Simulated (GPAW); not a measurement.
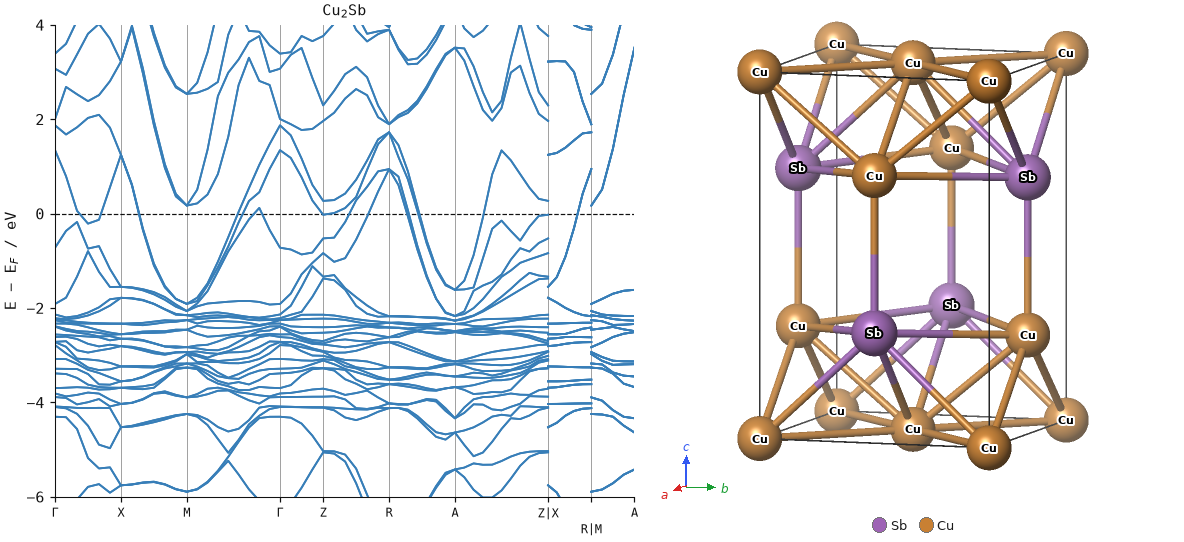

Band structure, beside the structure. Energies are counted from the Fermi level.

System: Cu$_{2}$Sb, space group P4/nmm (No. 129), 6 atoms in the cell.

```xyz
6
Lattice="4.0006 0.0000 0.0000 0.0000 4.0006 0.0000 0.0000 0.0000 6.1043" Properties=species:S:1:pos:R:3 pbc="T T T"
Sb    0.0000    2.0003    1.8313
Sb    2.0003    0.0000    4.2730
Cu    0.0000    2.0003    4.4561
Cu    2.0003    0.0000    1.6482
Cu    2.0003    2.0003    0.0000
Cu    0.0000    0.0000    0.0000
```

Method: vdW-DF-cx, GPAW PAW data sets (gpaw-data 1.2.1), spin-orbit coupling, no magnetisation, 4×4×3 k mesh, 600 eV cutoff, Fermi-Dirac smearing of 0.05 eV (GPAW 26.7.0).

### Is there a gap at the Fermi level?

A metal: bands cross the Fermi level along this path.

### Which levels at M lie nearest to the Fermi level?

At M the nearest levels lie 1.92 eV below and 0.17 eV above the Fermi level.

The k mesh is coarse (spacing up to 0.39 Å⁻¹), so the values aren't converged. Spin-orbit coupling was added after a scalar SCF, so levels and gaps hold it while energy, forces, pressure and moments don't. This program's spin-orbit splittings come out too wide for heavy elements. The PAW data sets were made with another functional. Bands are joined in order of energy, so crossings between the computed points show as narrow gaps.

The vdW-DF-cx band structure behind this (6 atoms in its input) took 5.1 min on one thread of Arm Neoverse V1. The host was shared with other jobs.
